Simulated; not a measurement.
# The hydrogen on a lattice site H_F in CsHgF3 (Pm-3m) at charge −1, part 2 of 3

Wanted: the geometry of H_F at charge −1 in CsHgF3 (Pm-3m), and the states that it brings. We take a cell of 40 host atoms with 1 F taken out and 1 H put in.

Plane-wave PAW DFT, PBEsol; relaxation and single points of a defect supercell at fixed charge in a uniform background.

So far: The starting structure; Relaxing the atoms, PBEsol.

## (2) Relaxing the atoms, PBEsol (continued)

Level of this step: plane-wave PAW DFT, PBEsol; relaxation of all atoms of a defect supercell at fixed charge in a uniform background.

Step by step:

| step | energy less that of the first step (eV) | largest force component (eV/Å) |
| --- | --- | --- |
| 1 | 0.0000 | 1.1153 |
| 2 | -0.4244 | 0.6881 |
| 3 | -0.6076 | 0.3148 |
| 4 | -0.6669 | 0.3256 |
| 5 | -0.6884 | 1.0249 |
| 6 | -0.8065 | 0.1247 |
| 7 | -0.8173 | 0.0545 |
| 8 | -0.8199 | 0.1128 |
| 9 | -0.8240 | 0.0284 |
| 10 | -0.8247 | 0.0154 |

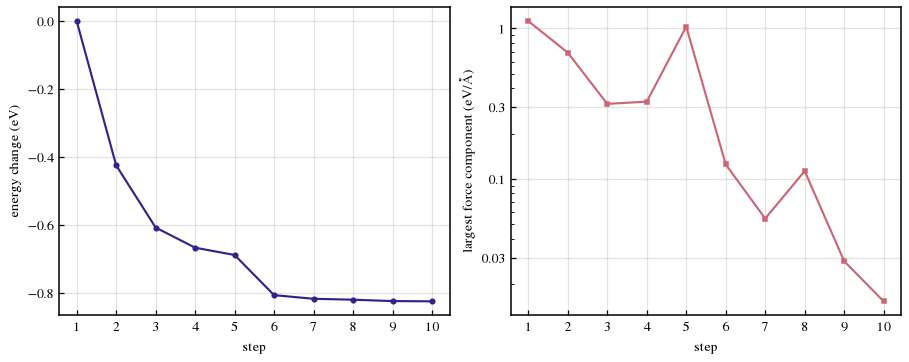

Energy and largest force along the relaxation.

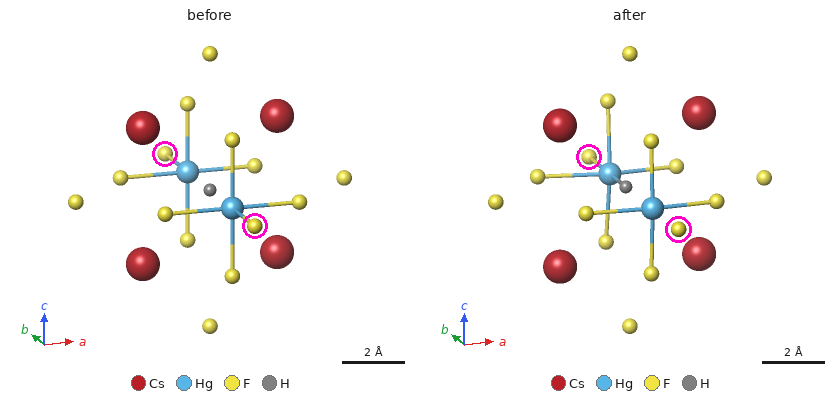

Before and after: the atoms that start within 5 Å of the centre. F5, which moves most, is ringed if it is among them. Bonds to atoms that aren't drawn are left out.

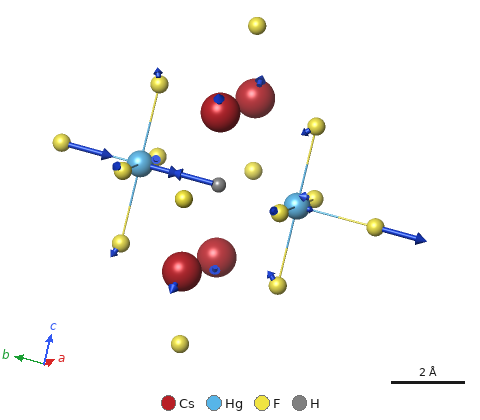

Displacements in the relaxation from the typed sites near the centre, exaggerated, the mean shift taken out; the longest in the cell stands for 0.40 Å.

The atoms that moved most (Å, from the sites as typed, ahead of the random displacement, the mean shift of all atoms taken out):

| atom | dx | dy | dz | length |
| --- | --- | --- | --- | --- |
| F5 | 0.009 | -0.397 | -0.004 | 0.397 |
| H15 | -0.007 | 0.372 | 0.003 | 0.372 |
| Hg12 | -0.001 | -0.266 | 0.001 | 0.266 |
| Cs16 | -0.086 | 0.009 | 0.080 | 0.118 |
| Cs11 | -0.080 | 0.009 | -0.085 | 0.118 |
| Cs36 | 0.080 | 0.010 | 0.084 | 0.116 |
| Cs31 | 0.084 | 0.010 | -0.079 | 0.116 |
| F23 | -0.060 | 0.074 | 0.004 | 0.095 |

The relaxed structure:

```xyz
40
Lattice="9.1429 0.0000 0.0000 0.0000 9.1429 0.0000 0.0000 0.0000 9.1429" Properties=species:S:1:pos:R:3 pbc="T T T"
Cs    0.0047   -0.0337    0.0093
Hg    2.2834    2.2386    2.2851
F     0.0570    2.3535    2.2811
F     2.2871    2.3631    0.0593
F     2.2925   -0.3887    2.2818
Cs    0.0070   -0.0327    4.5645
Hg    2.2832    2.3111    6.8568
F     0.0048    2.3160    6.8607
F     2.2786    2.3579    4.5113
F     2.2769    0.0497    6.8605
Cs   -0.0827    4.5888   -0.0858
Hg    2.2824    6.5992    2.2858
F    -0.0759    6.9086    2.3185
F     2.2497    6.8919   -0.0746
H     2.2766    4.9514    2.2882
Cs   -0.0880    4.5889    4.6514
Hg    2.2831    6.8829    6.8566
F    -0.0133    6.8360    6.8294
F     2.3159    6.9015    4.6449
F     2.2897    4.5774    6.8528
Cs    4.5591   -0.0354    0.0073
Hg    6.8544    2.3111    2.2853
F     4.5090    2.3677    2.2896
F     6.8503    2.3071    0.0070
F     6.8453    0.0497    2.2877
Cs    4.5619   -0.0345    4.5614
Hg    6.8544    2.2673    6.8568
F     4.5614    2.3032    6.8528
F     6.8582    2.3122    4.5636
F     6.8633   -0.0006    6.8535
Cs    4.6529    4.5893   -0.0799
Hg    6.8553    6.8829    2.2853
F     4.6436    6.8849    2.2524
F     6.8821    6.8455   -0.0115
F     6.8651    4.5774    2.2828
Cs    4.6486    4.5893    4.6552
Hg    6.8549    6.8724    6.8567
F     4.5801    6.8497    6.8843
F     6.8272    6.8402    4.5819
F     6.8502    4.5692    6.8584
```

The largest force component ends at 0.0154 eV/Å, within the tolerance of 0.02 eV/Å. The energy fell by 0.82 eV, counted from the randomly displaced start.

Neighbours of H15 at the end:

| atom | distance (Å) |
| --- | --- |
| Hg12 | 1.648 |
| Hg2 | 2.713 |
| F33 | 3.057 |
| F14 | 3.058 |
| F19 | 3.059 |
| F13 | 3.060 |
| Cs16 | 3.363 |
| Cs11 | 3.367 |
| Cs36 | 3.370 |
| Cs31 | 3.374 |
| F23 | 3.415 |
| F4 | 3.416 |
| F9 | 3.416 |
| F3 | 3.417 |

## (3) Single point on the relaxed structure

The relaxed structure is kept and the sampling changed to a 2×2×2 shifted mesh. This run also reports how far each state near the gap is spread, and the spin density at the nuclei.

The sampling is now a 2×2×2 shifted mesh.

qm1_M1.point/input.yaml

```yaml
crystal:
  checkpoint: "../qm1_M1.relax.run"
  host: checkpoint
total_charge: -1
basis:
  ecutwfc: 420
  xc_grid: 2
hamiltonian:
  xc: pbesol
kpoints:
  mp_grid: { grid: [2, 2, 2], shift: [0.5, 0.5, 0.5] }
magnetization:
  spin_polarized: true
  initial_magnetization: 1
  spin_locking: { lock_magnetization: hard }
scf:
  occupations: { method: fermi_dirac, width: 0.01 }
  max_iter: 60
output:
  forces: true
  eigenvalues: true
  charged_corrections:
    epsilon: 3.33
    static_epsilon: 15.26
    defect_position: [0.25, 0.5, 0.25]
  eigenstates: { localisation: true }
  populations: true
  efg: {}
  band_densities: [{ bands: [v1, v1] }, { bands: [c1, c1] }]
  write_density: true
  write_potential: true
  volumetric_format: npy
checkpoint:
  read: "../qm1_M1.relax.run"
  write: "../qm1_M1.point.run"
  compress: false
  write_wavefunctions: false
  write_every: 100000
```

Launch:

```sh
dft run input.yaml --threads 4 --pin off --max-ram 6594MiB --backend cpu --events-out ev --progress --plain --runs-dir out
```

Numbers of over 12 decimals in the logs are rounded to 6 here.

The program printed:

```text
[...]
crystal.checkpoint: the structure is that of <dir>, a `relax` run, at its step 10: its result, under pbesol at a charge of -1 e; 40 atoms read, 0 with a starting moment; crystal.structure_sha256 for this input is
Cs, Hg: output.efg is read without spin–orbit coupling, which moves field gradients at and beside such atoms by some per cent and up to a factor of two; PAW files take it under magnetization.noncollinear and magnetization.spin_orbit
[...]
Crystal: 40 atoms, lattice volume = 764.283 Å³
Basis set: ecut = 420 eV, 14939 PW (Γ), exchange–correlation on 128×128×128 points (8 copies of the dense FFT grid, shifted against one another)
Bands: 238, of which v1, the nominal top of the filled ones, is band 198 counted from 1 (197 counted from 0)
Symmetry: 1 space group operations
[...]
k-points: 4 of 8 (time reversal used)
[...]
Stability of the state it starts from, as read at its close in the collinear treatment: not read negative (Ritz values of 1 − χ₀K, real part plus size of imaginary part, from 1.1 to 1.3, by its mixing steps under no symmetry); [...]
Starting moments: Σ|m| = 1 μB on 40 of 40 sites; this step starts from the density that it was given
[...]
iter 1 solved again at ethr=2.81e-5 eV; its pass at ethr=3.10e-3 eV (dr2=1.11e-1 eV) is discarded
[...]
SCF iter  10: F=-172461.653564 eV  HF=-172461.653564 eV  |F-HF|=1.86e-9  |Δ(HF+E_count)|=   4.24e-8  Δρ=4.83e-7 (↑3.97e-7 ↓4.83e-7)  dr2=4.56e-9  dr2_m=1.57e-10  M=1.000 μB ∫|m|=1.028 μB  ethr=1.13e-11  ⟨swp⟩=7.0  Hψ=9416  notcnv=0
SCF 1 converged in 10 iterations: F = -172461.653564 eV  dr2 = 4.56e-9
[...]
SCF converged after 10 iterations
[...]
Magnetization: 1.0000 μB (198.0000 up, 197.0000 down)
Absolute magnetization: 1.0312 μB (∫|ρ↑−ρ↓|, with the PAW one-centre terms)
[...]
Per-site moments (μB) at R_I (Å): [(0.00183431, 1.302047), (0.041659, 0.919605), (0.012072, 0.919625), [... 37 left out ...]
Free energy (F): -172461.653564 eV
[...]
Internal energy: -172461.653564 eV  (E = F + TS)
E sigma→0 (E₀):  -172461.653564 eV
Fermi energy:    7.271231 (↑ 7.680194, ↓ 6.466465) eV
[...]
--- Forces (eV/Å), atoms counted from 1 ---
  atom   1  Cs     0.02656586    -0.01512552     0.02617097
  atom   2  Hg     0.00003704     0.00236547    -0.00013569
  atom   3  F     -0.12732577    -0.00159538    -0.00096637
  atom   4  F      0.00097383     0.00024263    -0.12777011
  [... 4 atoms left out ...]
  atom   9  F     -0.00110272    -0.00080352     0.12782617
  [... 2 atoms left out ...]
  atom  12  Hg    -0.00154737    -0.27152448     0.00027270
  [... 1 atom left out ...]
  atom  14  F     -0.00538163     0.08712745    -0.31972831
  atom  15  H      0.00001970    -0.22547614    -0.00017568
  [... 3 atoms left out ...]
  atom  19  F      0.00623641     0.08855544     0.31957890
  [... 3 atoms left out ...]
  atom  23  F      0.12820152     0.00098352     0.00109498
  [... 9 atoms left out ...]
  atom  33  F      0.32028085     0.08597090    -0.00605970
  [... 7 atoms left out ...]
  max |Σ_I F_I| component: 1.40e-5 eV/Å
--- PAW observables at the nuclei: V_zz in 10²¹ V/m², potentials from the cell's mean, atoms counted from 1 ---
  [... 2 lines on atoms farther from the defect left out ...]
  atom   2  Hg V_zz =   +34.575368   η = 0.0001   by run symmetry: allowed
            electrostatic potential = -16787.916517 V   contact ρ = 14111260.800366 e/Å³   contact ρ_s (e/Å³): all electrons +59.065691, valence +59.153896
  atom   3  F  V_zz =   +13.129909   η = 0.0514   by run symmetry: allowed
[...]
atom   4  F  V_zz =   +13.124925   η = 0.0520   by run symmetry: allowed
[...]
atom   9  F  V_zz =   +13.127807   η = 0.0517   by run symmetry: allowed
[...]
atom  12  Hg V_zz =   -31.499632   η = 0.0000   by run symmetry: allowed
[...]
atom  14  F  V_zz =   +11.297108   η = 0.0322   by run symmetry: allowed
[...]
atom  15  H  V_zz =    +1.061921   η = 0.0000   by run symmetry: allowed
[...]
atom  19  F  V_zz =   +11.293536   η = 0.0317   by run symmetry: allowed
[...]
atom  23  F  V_zz =   +13.121879   η = 0.0523   by run symmetry: allowed
[...]
atom  33  F  V_zz =   +11.298780   η = 0.0326   by run symmetry: allowed
[...]
--- Charged-cell corrections in eV (Makov–Payne, q = -1.000 e, ε = 3.330 of the electrons, 15.260 with the ions) ---
[...]
E_corr1          = +0.670962  (monopole, q²α_M/2εL)
  F Makov-Payne    = n/a  (the rows are of the electrons' constant alone; dft place-levels tells what screens the charge)
[...]
--- Band table (eV; the first three rows and the last of 8) ---
[...]
[... further k-points left out ...]
--- Löwdin populations: 40 sites ---
  site symbol       q [e]    m [muB]
     0     Cs      8.2100     0.0250
     1     Hg     18.7562     0.1344
     2      F      7.6743     0.0127
     3      F      7.6743     0.0128
  [... 4 atoms left out ...]
     8      F      7.6743     0.0127
  [... 2 atoms left out ...]
    11     Hg     18.7400     0.0241
  [... 1 atom left out ...]
    13      F      7.6912     0.0176
    14      H      1.3218     0.0362
  [... 3 atoms left out ...]
    18      F      7.6912     0.0176
  [... 3 atoms left out ...]
    22      F      7.6743     0.0128
  [... 9 atoms left out ...]
    32      F      7.6912     0.0177
  [... 7 atoms left out ...]
  spilling = 0.004781 (of n_electrons = 395.000000)
--- Band densities, each state counted as filled ---
  window                                       electrons  max residual (eV)  cut levels
  bands: [v1, v1]                    1.000000 + 1.000000             6.4e-5           0
  bands: [c1, c1]                    1.000000 + 1.000000             7.7e-5           0
```

Run time: 1.9 min. Hardware: 4 threads of Arm Neoverse V2, shared host; peak memory 3.7 GiB.

Under PBEsol at a 2×2×2 shifted mesh the largest force component on this structure is 0.32 eV/Å, so it isn't at rest in these settings.

States next to the filling edge at the first k-point, on the run's own zero (eigenstates.tsv). The participation number counts the atoms that a state is spread over, of 40; bands count from 0.

| spin | band | energy (eV) | occupation | participation | largest share on | share |
| --- | --- | --- | --- | --- | --- | --- |
| down | 191 | 4.483 | 1.00 | 21.5 | Hg12 | 0.08 |
| down | 192 | 5.211 | 1.00 | 11.1 | Hg2 | 0.16 |
| down | 193 | 5.275 | 1.00 | 13.7 | Hg27 | 0.12 |
| down | 194 | 5.309 | 1.00 | 17.4 | Hg37 | 0.09 |
| down | 195 | 5.406 | 1.00 | 15.2 | Hg17 | 0.12 |
| down | 196 | 5.622 | 1.00 | 10.9 | Hg12 | 0.21 |
| down | 197 | 7.311 | 0.00 | 23.1 | Hg2 | 0.10 |
| down | 198 | 8.200 | 0.00 | 15.3 | Hg2 | 0.19 |
| down | 199 | 8.618 | 0.00 | 16.9 | Hg7 | 0.13 |
| down | 200 | 8.941 | 0.00 | 18.2 | Hg27 | 0.16 |
| down | 201 | 9.236 | 0.00 | 22.6 | Hg37 | 0.12 |
| up | 192 | 5.181 | 1.00 | 11.2 | Hg2 | 0.16 |
| up | 193 | 5.253 | 1.00 | 13.6 | Hg27 | 0.12 |
| up | 194 | 5.287 | 1.00 | 17.7 | Hg37 | 0.08 |
| up | 195 | 5.371 | 1.00 | 14.8 | Hg17 | 0.12 |
| up | 196 | 5.575 | 1.00 | 11.0 | Hg12 | 0.21 |
| up | 197 | 7.231 | 1.00 | 22.8 | Hg2 | 0.10 |
| up | 198 | 8.129 | 0.00 | 15.4 | Hg2 | 0.19 |
| up | 199 | 8.556 | 0.00 | 16.7 | Hg7 | 0.13 |
| up | 200 | 8.878 | 0.00 | 18.5 | Hg27 | 0.15 |
| up | 201 | 9.181 | 0.00 | 22.9 | Hg37 | 0.12 |
| up | 202 | 9.447 | 0.00 | 16.9 | Hg17 | 0.12 |

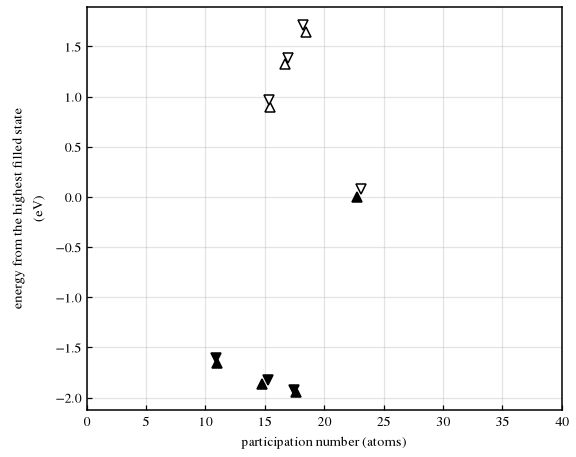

States next to the filling edge at the first k-point: energy against spread. Filled marks are occupied, open marks empty; triangles up and down are the spins.

Under PBEsol at the first k-point of a 2×2×2 shifted mesh, the highest filled state is spin up, spread over 23 of 40 atoms, and the lowest empty one, 0.08 eV above it, is spin down, spread over 23 of 40 atoms.

Löwdin populations of the atoms near the centre, and their excess over far atoms of the same element, which can also hold differences between inequivalent host sites (the log counts sites from 0):

| atom | distance from the centre (Å) | electrons | excess |
| --- | --- | --- | --- |
| H15 | 0.38 | 1.322 | - |
| Hg12 | 2.03 | 18.740 | 0.111 |
| Hg2 | 2.33 | 18.756 | 0.128 |
| F23 | 3.13 | 7.674 | -0.011 |
| F4 | 3.14 | 7.674 | -0.011 |
| F9 | 3.14 | 7.674 | -0.011 |
| F3 | 3.14 | 7.674 | -0.011 |
| F33 | 3.30 | 7.691 | 0.006 |

The largest moments in the atoms' spheres: Hg2 0.04, Hg22 0.03, Hg7 0.03, Hg27 0.03, F33 0.02, F14 0.02 μB.

Contact couplings A = (2/3) μ0 ge μB gN μN ρs / (2S h), for each element's most abundant magnetic isotope:

| atom | isotope | distance from the centre (Å) | contact spin density (e/Å³) | A (MHz) |
| --- | --- | --- | --- | --- |
| Hg2 | 199Hg | 2.33 | 59.1 | 7086.6 |
| Hg27 | 199Hg | 6.86 | 45.4 | 5450.9 |
| Hg22 | 199Hg | 5.10 | 43.3 | 5200.9 |
| Hg7 | 199Hg | 5.10 | 43.3 | 5200.9 |
| Hg37 | 199Hg | 6.86 | 24.6 | 2949.4 |
| Hg32 | 199Hg | 5.12 | 13.1 | 1575.7 |
| Hg17 | 199Hg | 5.12 | 13.1 | 1575.5 |
| Hg12 | 199Hg | 2.03 | 5.27 | 632.4 |
| F23 | 19F | 3.13 | 0.567 | 353.5 |
| F4 | 19F | 3.14 | 0.567 | 353.5 |

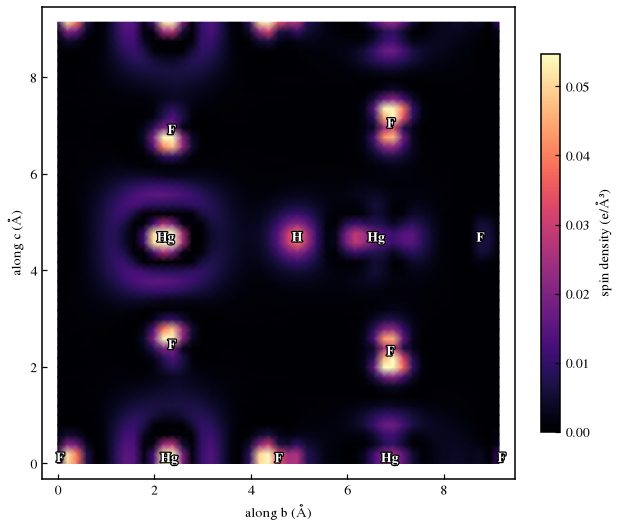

Spin density in the bc plane at fractional x = 0.250, through the centre, with atoms of Hg and F and H within 0.45 Å of it.

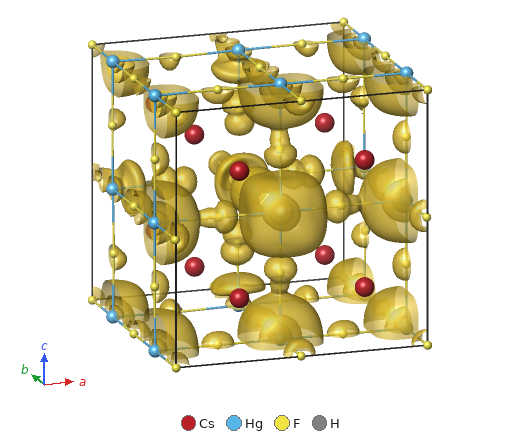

Surface of spin density = 0.0029 e/Å³, which holds about 70 % of the integral of its size.

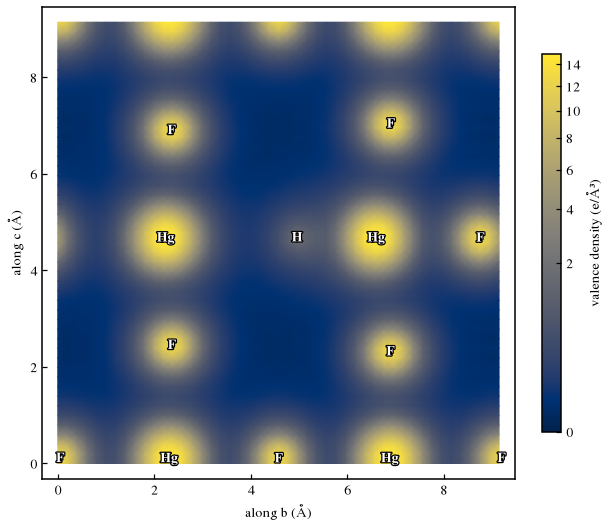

Valence density in the bc plane at fractional x = 0.250, through the centre, with atoms of Hg and F and H within 0.45 Å of it. It is the smooth field of the valence electrons, not physical close to the nuclei. The colour scale is stretched toward low values.

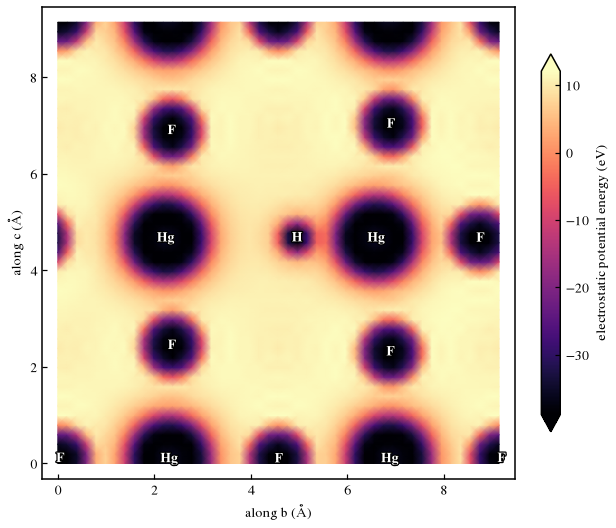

Electrostatic potential energy in the bc plane at fractional x = 0.250, through the centre, with atoms of Hg and F and H within 0.45 Å of it. With pseudopotentials it is smooth inside the atoms' cores, unlike the true potential.

(Continued in part 3 of 3.)

[Logs are printed without paths, hosts, clocks, repeated set-up lines and the standing remarks that a program may print on its own settings, such as how far it seeks lower states.]

[Hosts, paths, dates, database ids (printed as entryN), source tags and the programs' standing remarks are cut or masked in the printed files.]

[A defect's name tells the site on which it was built; relaxed atoms can leave that site.]

[For some hosts the program warned that the k-mesh of the response run may be too coarse for force constants and the static dielectric constant; such warnings are not shown here.]
